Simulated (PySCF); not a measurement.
# AlIS at other levels of theory

Starting from one script, swap the method and compare what comes out for AlIS.

The runs use PySCF 2.14.0; method and basis as typed in the scripts.

3 further runs of the same task are left out: 1 for a known fault of the program, 2 that didn't finish.

## 1. Where the work starts

AlIS: 3 atoms, charge 0, spin multiplicity 1.

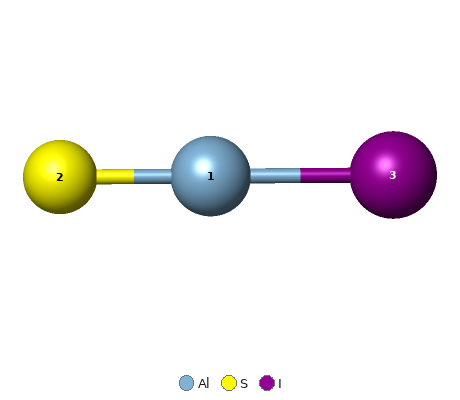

The starting geometry (aluminium light blue, sulfur yellow, iodine purple); atoms are numbered from 1 in the order of the file.

## 2. The base run

File input.py:

```python
from pyscf import gto, scf, mp

mol = gto.M(
    atom='Al -1.3075 0 -0.119; S -3.2996 0 -0.3004; I 1.1092 0 0.101',
    basis='crenbl',
    ecp={'Al': 'crenbl', 'S': 'crenbl', 'I': 'crenbl'},
    charge=0,
    spin=0,
    verbose=4,
)
mf = scf.RHF(mol)
mf.kernel()
mp.MP2(mf).kernel()
mf.dip_moment()
print('orbital energies (hartree):', mf.mo_energy[..., max(0, mol.nelec[1]-3):mol.nelec[0]+3].round(4))
```

Command:

```bash
OMP_NUM_THREADS=1 python input.py
```

The log of the run, cut to the lines that bear on the results:

```text
[lines on the frontier levels of each cycle are left out]
PySCF version 2.14.0

[INPUT] verbose = 4
[INPUT] num. atoms = 3
[INPUT] num. electrons = 26
[INPUT] charge = 0
[INPUT] spin (= nelec alpha-beta = 2S) = 0
[INPUT] symmetry False subgroup None
[INPUT] Mole.unit = angstrom
[INPUT] Symbol           X                Y                Z      unit          X                Y                Z       unit  Magmom
[INPUT]  1 Al    -1.307500000000   0.000000000000  -0.119000000000 AA   -2.470816907869   0.000000000000  -0.224877408823 Bohr   0.0
[INPUT]  2 S     -3.299600000000   0.000000000000  -0.300400000000 AA   -6.235340320615   0.000000000000  -0.567673727819 Bohr   0.0
[INPUT]  3 I      1.109200000000   0.000000000000   0.101000000000 AA    2.096084217368   0.000000000000   0.190862338581 Bohr   0.0

nuclear repulsion = 28.0754798473243
number of shells = 26
number of NR pGTOs = 64
number of NR cGTOs = 64
basis = crenbl
ecp = {'Al': 'crenbl', 'S': 'crenbl', 'I': 'crenbl'}

******** <class 'pyscf.scf.hf.RHF'> ********
method = RHF
initial guess = minao
damping factor = 0
level_shift factor = 0
DIIS = <class 'pyscf.scf.diis.CDIIS'>
diis_start_cycle = 1
diis_space = 8
diis_damp = 0
SCF conv_tol = 1e-09
SCF conv_tol_grad = None
SCF max_cycles = 50
direct_scf = True
direct_scf_tol = 1e-13
Set gradient conv threshold to 3.16228e-05
Initial guess from minao.
init E= -99.7332099869598
cycle= 1 E= -120.914317065094  delta_E= -21.2  |g|= 1.77  |ddm|= 20.3
cycle= 2 E= -121.291012203847  delta_E= -0.377  |g|= 0.719  |ddm|= 11.9
cycle= 3 E= -121.369113968615  delta_E= -0.0781  |g|= 0.0429  |ddm|= 3.45
cycle= 4 E= -121.370169156783  delta_E= -0.00106  |g|= 0.0144  |ddm|= 0.185
cycle= 5 E= -121.370381344413  delta_E= -0.000212  |g|= 0.00677  |ddm|= 0.0496
cycle= 6 E= -121.370470058222  delta_E= -8.87e-05  |g|= 0.00217  |ddm|= 0.042
cycle= 7 E= -121.370478168426  delta_E= -8.11e-06  |g|= 0.00112  |ddm|= 0.0117
cycle= 8 E= -121.370479127243  delta_E= -9.59e-07  |g|= 0.000166  |ddm|= 0.00514
cycle= 9 E= -121.37047915211  delta_E= -2.49e-08  |g|= 2.34e-05  |ddm|= 0.00194
cycle= 10 E= -121.370479152591  delta_E= -4.81e-10  |g|= 6.1e-06  |ddm|= 0.000144
Extra cycle  E= -121.370479152629  delta_E= -3.83e-11  |g|= 2.61e-06  |ddm|= 2.18e-05
converged SCF energy = -121.370479152629

******** <class 'pyscf.mp.mp2.RMP2'> ********
nocc = 13, nmo = 64
E(RMP2) = -121.684378524955  E_corr = -0.313899372325951
E(SCS-RMP2) = -121.665255228123  E_corr = -0.294776075493372
E_corr(same-spin) = -0.0945036591897335
E_corr(oppo-spin) = -0.219395713136217
Dipole moment(X, Y, Z, Debye):  4.14846,  0.00000,  0.37780
orbital energies (hartree): [-0.4296 -0.3603 -0.3603  0.007   0.0448  0.0448]
```

Run time: 1.8 s. Hardware: 1 thread of Arm Neoverse N1, shared host; peak memory 0.14 GiB.

Base result: E(SCF) = -121.370479 Eh, 10 cycles, E(MP2) − E(SCF) = -0.31390 Eh, μ = 4.17 D (of the SCF density).

## 3. TDHF

Run 1 changes step after the SCF: mp2 → tddft; number of roots: none → 8.

input.py: that of step 2 with these lines changed.

```diff
@@ -1,2 +1,2 @@
-from pyscf import gto, scf, mp
+from pyscf import gto, scf, tdscf
 
@@ -12,3 +12,6 @@
 mf.kernel()
-mp.MP2(mf).kernel()
+td = tdscf.TDHF(mf)
+td.nstates = 8
+td.kernel()
+td.analyze(verbose=3)
 mf.dip_moment()
```

Command:

```bash
OMP_NUM_THREADS=1 python input.py
```

The log of the run, cut to the lines that bear on the results:

```text
[lines on the frontier levels of each cycle are left out]
[... 37 set-up lines left out, the same as in an earlier log ...]
init E= -99.7332099869598
cycle= 1 E= -120.914317065094  delta_E= -21.2  |g|= 1.77  |ddm|= 20.3
cycle= 2 E= -121.291012203847  delta_E= -0.377  |g|= 0.719  |ddm|= 11.9
cycle= 3 E= -121.369113968615  delta_E= -0.0781  |g|= 0.0429  |ddm|= 3.45
cycle= 4 E= -121.370169156783  delta_E= -0.00106  |g|= 0.0144  |ddm|= 0.185
cycle= 5 E= -121.370381344413  delta_E= -0.000212  |g|= 0.00677  |ddm|= 0.0496
cycle= 6 E= -121.370470058222  delta_E= -8.87e-05  |g|= 0.00217  |ddm|= 0.042
cycle= 7 E= -121.370478168426  delta_E= -8.11e-06  |g|= 0.00112  |ddm|= 0.0117
cycle= 8 E= -121.370479127243  delta_E= -9.59e-07  |g|= 0.000166  |ddm|= 0.00514
cycle= 9 E= -121.37047915211  delta_E= -2.49e-08  |g|= 2.34e-05  |ddm|= 0.00194
cycle= 10 E= -121.370479152591  delta_E= -4.81e-10  |g|= 6.1e-06  |ddm|= 0.000144
Extra cycle  E= -121.370479152629  delta_E= -3.83e-11  |g|= 2.61e-06  |ddm|= 2.18e-05
converged SCF energy = -121.370479152629

******** <class 'pyscf.tdscf.rhf.TDHF'> for <class 'pyscf.scf.hf.RHF'> ********
nstates = 8 singlet
deg_eia_thresh = 1.000e-03
wfnsym = None
conv_tol = 1e-05
eigh lindep = 1e-12
eigh level_shift = 0
eigh max_cycle = 100

Excitation energies (eV)
[4.1000536  4.10005361 4.90887434 5.11811297 5.11811297 5.66934484
 6.10529694 6.10529694]

** Singlet excitation energies and oscillator strengths **
Excited State   1:      4.10005 eV    302.40 nm  f=0.0340
Excited State   2:      4.10005 eV    302.40 nm  f=0.0340
Excited State   3:      4.90887 eV    252.57 nm  f=0.0000
Excited State   4:      5.11811 eV    242.25 nm  f=0.0000
Excited State   5:      5.11811 eV    242.25 nm  f=0.0000
Excited State   6:      5.66934 eV    218.69 nm  f=0.0131
Excited State   7:      6.10530 eV    203.08 nm  f=0.0313
Excited State   8:      6.10530 eV    203.08 nm  f=0.0313
Dipole moment(X, Y, Z, Debye):  4.14846,  0.00000,  0.37780
orbital energies (hartree): [-0.4296 -0.3603 -0.3603  0.007   0.0448  0.0448]
```

Run time: 9.5 s. Hardware: 1 thread of Arm Neoverse N1, shared host; peak memory 0.17 GiB.

Result: E(SCF) = -121.370479 Eh (no change), 10 cycles, μ = 4.17 D, excitations 4.10, 4.10, 4.91, 5.12, 5.12 eV.

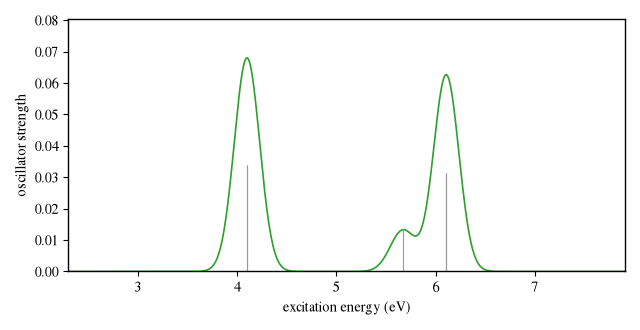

Spectrum from the printed roots. Lines are broadened to a width of 0.30 eV (Gaussian).

## 4. Stability test

Run 2 changes step after the SCF: mp2 → stability.

input.py: that of step 2 with these lines changed.

```diff
@@ -1,2 +1,2 @@
-from pyscf import gto, scf, mp
+from pyscf import gto, scf
 
@@ -12,3 +12,3 @@
 mf.kernel()
-mp.MP2(mf).kernel()
+mf.stability(internal=True, external=True)
 mf.dip_moment()
```

Command:

```bash
OMP_NUM_THREADS=1 python input.py
```

The log of the run, cut to the lines that bear on the results:

```text
[lines on the frontier levels of each cycle are left out]
[... 37 set-up lines left out, the same as in an earlier log ...]
init E= -99.7332099869598
cycle= 1 E= -120.914317065094  delta_E= -21.2  |g|= 1.77  |ddm|= 20.3
cycle= 2 E= -121.291012203847  delta_E= -0.377  |g|= 0.719  |ddm|= 11.9
cycle= 3 E= -121.369113968615  delta_E= -0.0781  |g|= 0.0429  |ddm|= 3.45
cycle= 4 E= -121.370169156783  delta_E= -0.00106  |g|= 0.0144  |ddm|= 0.185
cycle= 5 E= -121.370381344413  delta_E= -0.000212  |g|= 0.00677  |ddm|= 0.0496
cycle= 6 E= -121.370470058222  delta_E= -8.87e-05  |g|= 0.00217  |ddm|= 0.042
cycle= 7 E= -121.370478168426  delta_E= -8.11e-06  |g|= 0.00112  |ddm|= 0.0117
cycle= 8 E= -121.370479127243  delta_E= -9.59e-07  |g|= 0.000166  |ddm|= 0.00514
cycle= 9 E= -121.37047915211  delta_E= -2.49e-08  |g|= 2.34e-05  |ddm|= 0.00194
cycle= 10 E= -121.370479152591  delta_E= -4.81e-10  |g|= 6.1e-06  |ddm|= 0.000144
Extra cycle  E= -121.370479152629  delta_E= -3.83e-11  |g|= 2.61e-06  |ddm|= 2.18e-05
converged SCF energy = -121.370479152629
rhf_internal: lowest eigs of H = [0.63054309 0.66886516 0.75607425]
<class 'pyscf.scf.hf.RHF'> wavefunction is stable in the internal stability analysis
rhf_real2complex: lowest eigs of H = [0.13614027 0.13614548 0.15007683]
<class 'pyscf.scf.hf.RHF'> wavefunction is stable in the real -> complex stability analysis
rhf_external: lowest eigs of H = [0.06951935 0.09084432 0.09084687]
<class 'pyscf.scf.hf.RHF'> wavefunction is stable in the RHF/RKS -> UHF/UKS stability analysis
Dipole moment(X, Y, Z, Debye):  4.14846,  0.00000,  0.37780
orbital energies (hartree): [-0.4296 -0.3603 -0.3603  0.007   0.0448  0.0448]
```

Wall time 3.6 s (1 thread of Arm Neoverse N1, shared host).

Outcome: E(SCF) = -121.370479 Eh (no change), 10 cycles, μ = 4.17 D, internal stable; real -> complex stable; RHF/RKS -> UHF/UKS stable.

## 5. Tpss (RKS)

Run 3 changes functional: none (Hartree–Fock) → tpss; SCF type: RHF → RKS; step after the SCF: mp2 → analyze.

input.py: that of step 2 with these lines changed.

```diff
@@ -1,2 +1,2 @@
-from pyscf import gto, scf, mp
+from pyscf import gto, dft
 
@@ -10,5 +10,5 @@
 )
-mf = scf.RHF(mol)
+mf = dft.RKS(mol, xc='tpss')
 mf.kernel()
-mp.MP2(mf).kernel()
+mf.mulliken_pop()
 mf.dip_moment()
```

Command:

```bash
OMP_NUM_THREADS=1 python input.py
```

The log of the run:

```text
[... 21 set-up lines left out, the same as in an earlier log ...]
******** <class 'pyscf.dft.rks.RKS'> ********
method = RKS
[... 12 set-up lines left out, the same as in an earlier log ...]
XC library pyscf.dft.libxc version 7.0.0
    S. Lehtola, C. Steigemann, M. J.T. Oliveira, and M. A.L. Marques.,  SoftwareX 7, 1–5 (2018)
XC functionals = tpss
    J. Tao, J. P. Perdew, V. N. Staroverov, and G. E. Scuseria.,  Phys. Rev. Lett. 91, 146401 (2003)
    J. P. Perdew, J. Tao, V. N. Staroverov, and G. E. Scuseria.,  J. Chem. Phys. 120, 6898 (2004)
    J. Tao, J. P. Perdew, V. N. Staroverov, and G. E. Scuseria.,  Phys. Rev. Lett. 91, 146401 (2003)
    J. P. Perdew, J. Tao, V. N. Staroverov, and G. E. Scuseria.,  J. Chem. Phys. 120, 6898 (2004)
radial grids:
    Treutler-Ahlrichs [JCP 102, 346 (1995); DOI:10.1063/1.469408] (M4) radial grids
[... 1 set-up line left out, the same as in an earlier log ...]
becke partition: Becke, JCP 88, 2547 (1988); DOI:10.1063/1.454033
pruning grids: <function nwchem_prune>
grids dens level: 3
symmetrized grids: False
atomic radii adjust function: <function treutler_atomic_radii_adjust>
small_rho_cutoff = 0
[... 2 set-up lines left out, the same as in an earlier log ...]
tot grids = 60024
init E= -102.67620078888
  HOMO = -0.458100980186897  LUMO = -0.415027178573748  gap/eV = 1.17210
cycle= 1 E= -122.81115517538  delta_E= -20.1  |g|= 2.66  |ddm|= 12.7
  HOMO = -0.130625719094556  LUMO = -0.0312576508576399  gap/eV = 2.70394
cycle= 2 E= -120.267151002575  delta_E= 2.54  |g|= 2.76  |ddm|= 28.5
  HOMO = -0.0227217482568391  LUMO = -0.0143080209201067  gap/eV = 0.22895
cycle= 3 E= -121.180570838553  delta_E= -0.913  |g|= 2.16  |ddm|=   24
  HOMO = -0.222556904974369  LUMO = -0.0671701171031445  gap/eV = 4.22829
cycle= 4 E= -123.497653950258  delta_E= -2.32  |g|= 0.79  |ddm|= 11.5
  HOMO = -0.203625077638084  LUMO = -0.116741990688316  gap/eV = 2.36421
cycle= 5 E= -123.545655196994  delta_E= -0.048  |g|= 0.84  |ddm|= 3.35
  HOMO = -0.215712623870765  LUMO = -0.1067120729139  gap/eV = 2.96606
cycle= 6 E= -123.81420320823  delta_E= -0.269  |g|= 0.146  |ddm|= 1.06
  HOMO = -0.235942283945675  LUMO = -0.120365674686737  gap/eV = 3.14500
cycle= 7 E= -123.822405768468  delta_E= -0.0082  |g|= 0.0361  |ddm|= 0.468
  HOMO = -0.235570157744511  LUMO = -0.116541856118241  gap/eV = 3.23893
cycle= 8 E= -123.822967577932  delta_E= -0.000562  |g|= 0.0054  |ddm|= 0.178
  HOMO = -0.235497120849401  LUMO = -0.116685797949272  gap/eV = 3.23302
cycle= 9 E= -123.822976538016  delta_E= -8.96e-06  |g|= 0.00151  |ddm|= 0.0313
  HOMO = -0.235428215645597  LUMO = -0.116781201374121  gap/eV = 3.22855
cycle= 10 E= -123.822977673668  delta_E= -1.14e-06  |g|= 0.000322  |ddm|= 0.00387
  HOMO = -0.23541812655626  LUMO = -0.116758965835743  gap/eV = 3.22888
cycle= 11 E= -123.8229777206  delta_E= -4.69e-08  |g|= 4.76e-05  |ddm|= 0.00077
  HOMO = -0.235423522856979  LUMO = -0.116758670664914  gap/eV = 3.22904
cycle= 12 E= -123.822977721737  delta_E= -1.14e-09  |g|= 4.64e-06  |ddm|= 9.16e-05
  HOMO = -0.235423080751929  LUMO = -0.116758678811853  gap/eV = 3.22902
cycle= 13 E= -123.822977721748  delta_E= -1.04e-11  |g|= 2.15e-07  |ddm|= 7.95e-06
  HOMO = -0.235423044962506  LUMO = -0.116758696774758  gap/eV = 3.22902
Extra cycle  E= -123.822977721747  delta_E= 4.55e-13  |g|= 5.64e-07  |ddm|= 1.28e-06
converged SCF energy = -123.822977721747
 ** Mulliken pop  **
pop of  0 Al 3s          -0.00002
pop of  0 Al 4s          -0.11305
pop of  0 Al 5s           1.08602
pop of  0 Al 6s          -0.03326
pop of  0 Al 3px         -0.00051
pop of  0 Al 3py         -0.00022
pop of  0 Al 3pz         -0.00022
pop of  0 Al 4px         -0.00471
pop of  0 Al 4py         -0.00230
pop of  0 Al 4pz         -0.00232
pop of  0 Al 5px          0.57912
pop of  0 Al 5py          0.29864
pop of  0 Al 5pz          0.30097
pop of  0 Al 6px         -0.11077
pop of  0 Al 6py          0.18052
pop of  0 Al 6pz          0.17811
pop of  1 S 3s           -0.00007
pop of  1 S 4s           -0.22552
pop of  1 S 5s            1.23830
pop of  1 S 6s            0.95097
pop of  1 S 3px          -0.00035
pop of  1 S 3py          -0.00045
pop of  1 S 3pz          -0.00045
pop of  1 S 4px          -0.00670
pop of  1 S 4py          -0.00766
pop of  1 S 4pz          -0.00765
pop of  1 S 5px           0.62646
pop of  1 S 5py           0.72596
pop of  1 S 5pz           0.72515
pop of  1 S 6px           0.55232
pop of  1 S 6py           0.90531
pop of  1 S 6pz           0.90237
pop of  2 I 5s           -2.43163
pop of  2 I 6s            3.22275
pop of  2 I 7s            1.32005
pop of  2 I 5px          -0.08074
pop of  2 I 5py          -0.10288
pop of  2 I 5pz          -0.10269
pop of  2 I 6px           0.72865
pop of  2 I 6py           0.89037
pop of  2 I 6pz           0.88901
pop of  2 I 7px           0.70154
pop of  2 I 7py           1.11036
pop of  2 I 7pz           1.10698
pop of  2 I 4dxy          0.46779
pop of  2 I 4dyz          0.46892
pop of  2 I 4dz^2         0.46868
pop of  2 I 4dxz          0.46779
pop of  2 I 4dx2-y2       0.46824
pop of  2 I 5dxy          0.54048
pop of  2 I 5dyz          0.54133
pop of  2 I 5dz^2         0.54103
pop of  2 I 5dxz          0.54047
pop of  2 I 5dx2-y2       0.54045
pop of  2 I 6dxy          0.83639
pop of  2 I 6dyz          0.83626
pop of  2 I 6dz^2         0.83617
pop of  2 I 6dxz          0.83637
pop of  2 I 6dx2-y2       0.83597
pop of  2 I 7dxy          0.15767
pop of  2 I 7dyz          0.15351
pop of  2 I 7dz^2         0.15644
pop of  2 I 7dxz          0.15786
pop of  2 I 7dx2-y2       0.16238
 ** Mulliken atomic charges  **
charge of    0Al =      0.64399
charge of    1S =     -0.37802
charge of    2I =     -0.26597
Dipole moment(X, Y, Z, Debye):  3.52941, -0.00000,  0.32139
orbital energies (hartree): [-0.2893 -0.2354 -0.2354 -0.1168 -0.0709 -0.0709]
```

Wall time 9.8 s (1 thread of Arm Neoverse N1, shared host); peak memory 0.3 GiB.

This run: E(SCF) = -123.822978 Eh, 13 cycles, μ = 3.54 D.

## 6. Comparison

| run | E(SCF) (hartree) | from base (eV) | cycles | gap (eV) | SCF dipole (D) | after the SCF |
| --- | --- | --- | --- | --- | --- | --- |
| base | -121.370479 | 0 | 10 | 9.99 | 4.17 | MP2 correlation -8.542 eV |
| TDHF | -121.370479 | 0.0000 | 10 | 9.99 | 4.17 | lowest root found 4.10 eV |
| stability test | -121.370479 | 0.0000 | 10 | 9.99 | 4.17 | stable |
| tpss (RKS) | -123.822978 | not comparable | 13 | 3.23 | 3.54 | n/a |

Wall time on 1 thread of Arm Neoverse N1, shared host, start-up included: base 1.8 s; TDHF 9.5 s; stability test 3.6 s; tpss (RKS) 9.8 s.

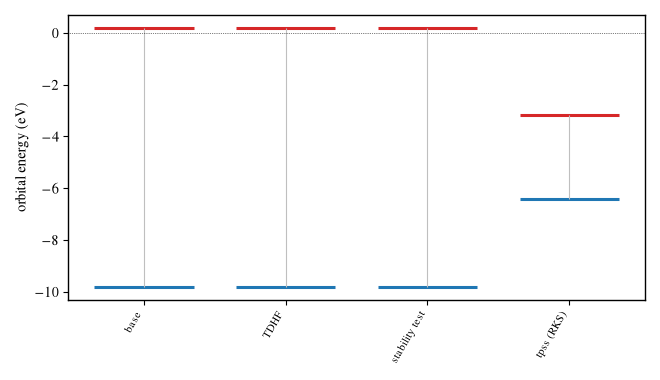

Highest filled (blue) and lowest empty (red) level of each run.

**Reading.** A lower total energy from another functional means nothing by itself. The dearest run is “tpss (RKS)”, at 9.8 s against 1.8 s.
